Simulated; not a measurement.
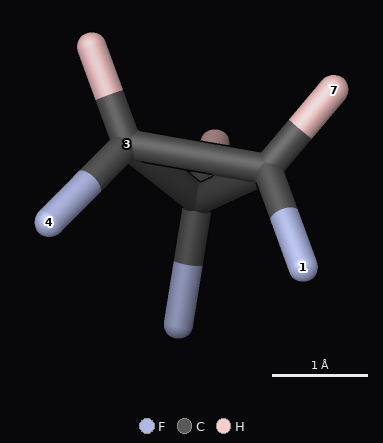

*The structure as given in the input (stick view, seen at an oblique angle; atoms are numbered from 1 in the order of the input).*

Single-point calculation of C$_{3}$H$_{3}$F$_{3}$

System: C$_{3}$H$_{3}$F$_{3}$, SMILES FC1C(F)C1F.
Method: RKS PBE0-D4/def2-TZVPP.

The geometry comes from this level: PBE0-D4/def2-TZVP.

Input file:
```yaml
crystal:
  periodic: [false, false, false]
  atoms:
    - {symbol: F, position_ang: [-1.302863, -1.371839, -0.175051]}
    - {symbol: C, position_ang: [-0.547520, -0.336392, -0.591544]}
    - {symbol: C, position_ang: [0.829008, -0.218268, 0.001108]}
    - {symbol: F, position_ang: [1.188491, -1.157887, 0.897809]}
    - {symbol: C, position_ang: [-0.253190, 0.738681, 0.417208]}
    - {symbol: F, position_ang: [-0.770015, 0.574022, 1.650879]}
    - {symbol: H, position_ang: [-0.717170, -0.076129, -1.631074]}
    - {symbol: H, position_ang: [1.656945, 0.127384, -0.608976]}
    - {symbol: H, position_ang: [-0.209687, 1.777929, 0.108642]}
basis:
  gaussian: {orbitals: def2-TZVPP}
hamiltonian: {xc: pbe0, dispersion: d4}
output: {orbitals: {seedname: orbitals}}
```

Launched with:
```bash
dft run in.yaml --threads 4 --pin off --events-out ev --progress --plain --max-ram 10444MiB
```

Log:
```
Functional definition: PBE0
  name "PBE0"
  cite "Adamo & Barone, J. Chem. Phys. 110, 6158 (1999) doi:10.1063/1.478522"
  cite "Perdew, Burke & Ernzerhof, Phys. Rev. Lett. 77, 3865 (1996) doi:10.1103/PhysRevLett.77.3865"
  parent pbe
  parameter a = 0.25
  parameter kappa = 0.804
  parameter beta = 0.06672455060314922
  exchange = (1 - a)*pbe_x(kappa = kappa, mu = beta*pi^2/3) + a*exact_x
  correlation = pbe_c(beta = beta)
1185 factors; their error is unknown
mean field evaluation 1: about -11298.8192 eV, gradient 3.9e1 eV
mean field evaluation 2: about -11299.4104 eV, gradient 3.5e1 eV
mean field evaluation 4: about -11301.7904 eV, gradient 7.4e-1 eV
mean field evaluation 8: about -11301.7995 eV, gradient 6.4e-2 eV
mean field evaluation 16: about -11301.7995 eV, gradient 5.6e-5 eV
mean field -11301.79948853 eV, -415.3334705687 hartree, gradient 5.6e-5 eV, S^2 0.000000; 0 other end points of the search recorded, 0 dependent functions left out
reference -11301.79951127 eV, -415.3334714042 hartree; 24, 24 occupied and 204, 204 virtual orbitals, 1185 factors
Total energy: -11301.92073252 eV, -415.3379262031 hartree
```

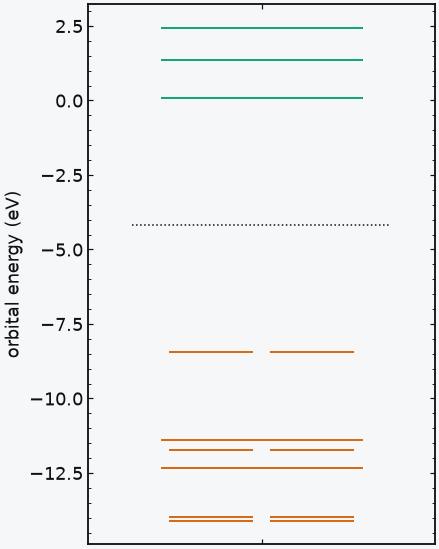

*Orbital energies near the frontier; the dotted line parts filled from empty levels, and levels within 0.02 eV of each other stand side by side.*

Highest filled −8.44 eV, lowest empty 0.10 eV, 8.54 eV apart.

Summary:

- outcome: converged
- total energy: −11301.9207 eV
- mean-field energy: −11301.7995 eV
- dispersion energy: −0.1212 eV
- SCF solution under orbital rotations: stable
- HOMO: −8.44 eV
- LUMO: 0.10 eV
- hardware: 4 threads of Intel Xeon, 15 GiB of memory available, shared host
- wall time: 1.9 s (CPU time 6.6 s)
- peak memory: 0.49 GiB
